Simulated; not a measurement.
# C₂H₇AlS: trial inputs and their diagnosis

3 inputs were typed for C₂H₇AlS. Each is run as it stands; the log then has to tell whether the result can be used.

Method: the settings change from run to run; program: unnamed code, Gaussian basis.

### Step 1. The geometry

The geometry comes from an earlier relaxation with PBE0-D4 in a triple-zeta def2 set; it is a stationary point, not always the lowest conformer.

SMILES `[CH3][AlH][CH2]S`, 11 atoms, charge 0, spin multiplicity 1.

Atoms are counted from 1 here; the program's logs count them from 0.

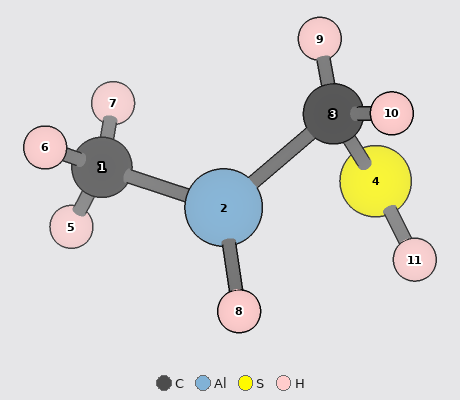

The geometry (carbon dark grey, aluminium light blue, sulfur yellow, hydrogen pink); atoms are numbered from 1 in the order of the file.

### Step 2. Attempt 1

in.yaml

```yaml
crystal:
  periodic: [false, false, false]
  atoms:
    - {symbol: C, position_ang: [-0.973584, 1.563456, -0.497417]}
    - {symbol: Al, position_ang: [-0.625391, -0.233301, 0.182551]}
    - {symbol: C, position_ang: [1.152342, -0.674064, 0.879429]}
    - {symbol: S, position_ang: [1.373576, -1.330463, -0.843178]}
    - {symbol: H, position_ang: [-1.594349, 1.542374, -1.397427]}
    - {symbol: H, position_ang: [-1.510006, 2.162761, 0.246273]}
    - {symbol: H, position_ang: [-0.050014, 2.096736, -0.739232]}
    - {symbol: H, position_ang: [-1.723529, -1.378322, 0.293717]}
    - {symbol: H, position_ang: [1.869117, 0.144431, 0.954269]}
    - {symbol: H, position_ang: [1.401337, -1.445862, 1.602995]}
    - {symbol: H, position_ang: [0.745899, -2.504746, -0.661379]}
basis:
  gaussian: {orbitals: cc-pVTZ-DK, fitting: {mean_field: def2-universal-jkfit}, final_grid: {core_spheres: 5, valence_spheres: 4, degree: 11}}
hamiltonian: {xc: {name: HF}}
correlation: {active_space: {window: {electrons: 3, orbitals: 2}}}
scf: {lower_state_search: full}
output: {forces: true}
```

Command:

```console
$ dft run in.yaml --threads 2 --pin off --events-out ev --progress --plain --max-ram 4352MiB
```

Output:

```text
Functional definition: HF
  name "HF"
  cite "Fock, Z. Phys. 61, 126 (1930) doi:10.1007/BF01340294"
  parent pbe
  exchange = exact_x
  correlation = 0
532 factors; integrals over basis functions are off by at most 1.1e0 eV
mean field evaluation 1: about -19612.4349 eV, gradient 3.3e1 eV
mean field evaluation 2: about -19614.9789 eV, gradient 1.4e1 eV
mean field evaluation 4: about -19615.5526 eV, gradient 7.2e-1 eV
mean field -19615.55535254 eV, -720.8583633048 hartree, gradient 1.5e-6 eV, S^2 0.000000; 0 other end points of the search recorded, 0 dependent functions left out
reference -19615.55535254 eV, -720.8583633048 hartree; 24, 24 occupied and 202, 202 virtual orbitals, 532 factors
Error: 3 electrons in 2 orbitals form no window around the highest filled level of the reference
```

It took 1.6 s on 2 threads of Arm Neoverse V1, shared host.

What is wrong: The run stopped with an error. The active space doesn't fit the electrons. Fix: choose a window whose electrons and orbitals fit the reference.

### Step 3. Attempt 2

in.yaml

```yaml
crystal:
  periodic: [false, false, false]
  atoms:
    - {symbol: C, position_ang: [-2.141884, 3.439604, -1.094318]}
    - {symbol: Al, position_ang: [-1.375860, -0.513263, 0.401613]}
    - {symbol: C, position_ang: [2.535152, -1.482941, 1.934745]}
    - {symbol: S, position_ang: [3.021868, -2.927018, -1.854992]}
    - {symbol: H, position_ang: [-3.507567, 3.393223, -3.074339]}
    - {symbol: H, position_ang: [-3.322014, 4.758074, 0.541801]}
    - {symbol: H, position_ang: [-0.110031, 4.612820, -1.626311]}
    - {symbol: H, position_ang: [-3.791763, -3.032309, 0.646178]}
    - {symbol: H, position_ang: [4.112058, 0.317749, 2.099392]}
    - {symbol: H, position_ang: [3.082940, -3.180897, 3.526589]}
    - {symbol: H, position_ang: [1.640978, -5.510442, -1.455035]}
basis:
  gaussian: {orbitals: aug-cc-pVDZ}
hamiltonian: {xc: {name: LC-wPBE}}
```

Launched as before.

Output:

```text
Functional definition: LC-wPBE
  name "LC-wPBE"
  cite "Vydrov & Scuseria, J. Chem. Phys. 125, 234109 (2006) doi:10.1063/1.2409292"
  cite "Heyd & Scuseria, J. Chem. Phys. 120, 7274 (2004) doi:10.1063/1.1668634"
  cite "Ernzerhof & Perdew, J. Chem. Phys. 109, 3313 (1998) doi:10.1063/1.476928"
  cite "Perdew, Burke & Ernzerhof, Phys. Rev. Lett. 77, 3865 (1996) doi:10.1103/PhysRevLett.77.3865"
  parent pbe
  parameter omega = 0.4/bohr
  exchange = pbe_x_sr(omega) + exact_x_lr(omega)
  correlation = pbe_c
1584 factors; their error is unknown
882 factors; integrals over basis functions are off by at most 1.2e-4 eV
mean field evaluation 1: about -19549.8021 eV, gradient 4.3e1 eV
mean field evaluation 2: about -19454.5468 eV, gradient 1.3e2 eV
mean field evaluation 4: about -19557.3030 eV, gradient 3.2e1 eV
mean field evaluation 8: about -19560.8596 eV, gradient 2.5e1 eV
mean field evaluation 16: about -19566.8587 eV, gradient 3.3e-1 eV
mean field evaluation 32: about -19566.8637 eV, gradient 1.9e-5 eV
mean field evaluation 64: about -19566.8451 eV, gradient 2.2e-2 eV
mean field evaluation 96: about -19566.6592 eV, gradient 5.3e0 eV
mean field -19566.86366518 eV, -719.0689767988 hartree, gradient 5.5e-6 eV, S^2 0.000000; 6 other end points of the search recorded, 0 dependent functions left out
reference -19566.86366520 eV, -719.0689767996 hartree; 24, 24 occupied and 139, 139 virtual orbitals, 1584 factors
Total energy: -19566.86366520 eV, -719.0689767996 hartree
```

Run time: 40 s. Hardware: 2 threads of Arm Neoverse V1, shared host; peak memory 0.52 GiB.

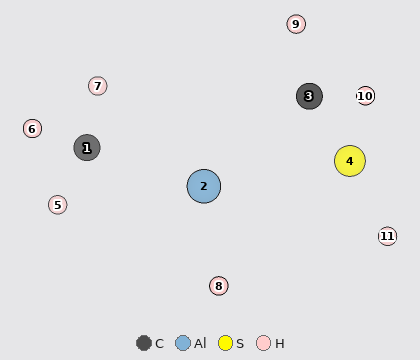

The geometry of this input.

Diagnosis: It ended without an error, which proves nothing about the input. The geometry is stretched to more than twice its size. The shortest distance is 2.39 Å (C3–H10), against 1.09 Å in the relaxed molecule. Its energy is no property of the relaxed molecule. Cure: use the relaxed coordinates.

### Step 4. Attempt 3

in.yaml

```yaml
crystal:
  periodic: [false, false, false]
  atoms:
    - {symbol: C, position_ang: [-0.973584, 1.563456, -0.497417]}
    - {symbol: Al, position_ang: [-0.625391, -0.233301, 0.182551]}
    - {symbol: C, position_ang: [1.152342, -0.674064, 0.879429]}
    - {symbol: S, position_ang: [1.373576, -1.330463, -0.843178]}
    - {symbol: H, position_ang: [-1.594349, 1.542374, -1.397427]}
    - {symbol: H, position_ang: [-1.510006, 2.162761, 0.246273]}
    - {symbol: H, position_ang: [-0.050014, 2.096736, -0.739232]}
    - {symbol: H, position_ang: [-1.723529, -1.378322, 0.293717]}
    - {symbol: H, position_ang: [1.869117, 0.144431, 0.954269]}
    - {symbol: H, position_ang: [1.401337, -1.445862, 1.602995]}
    - {symbol: H, position_ang: [0.745899, -2.504746, -0.661379]}
basis:
  gaussian: {orbitals: "6-31++G**"}
hamiltonian: {xc: {name: HF}}
correlation: {method: mp2, frozen_orbitals: {C: 0}}
accuracy: high
output: {forces: true}
```

Launched as before.

Output:

```text
Functional definition: HF
  name "HF"
  cite "Fock, Z. Phys. 61, 126 (1930) doi:10.1007/BF01340294"
  parent pbe
  exchange = exact_x
  correlation = 0
Error: "frozen_orbitals" has no count for Al
```

Run time: 0.05 s. Hardware: 2 threads of Arm Neoverse V1, shared host.

**Diagnosis.** The program refused the input. Frozen orbitals are typed for one element alone, and the program wants a count for each. To mend it, leave frozen_orbitals out, or give every element a count that its core really has.

### Step 5. How the tries ended

| attempt | level | ended | cause | time |
| --- | --- | --- | --- | --- |
| 1 | HF/cc-pVTZ-DK | stopped by an error | the active space doesn't fit the electrons | 1.6 s |
| 2 | LC-wPBE/aug-cc-pVDZ | converged | the geometry is stretched to more than twice its size | 40 s |
| 3 | MP2/6-31++G** | refused | frozen orbitals are typed for one element alone, and the program wants a count for each | 0.05 s |

In words: 1 stopped by an error, 1 converged, 1 refused. A refusal costs next to no computing time. The dangerous case is the input that converges on a wrong geometry, charge, spin, basis or grid: often only a look at the input shows it.
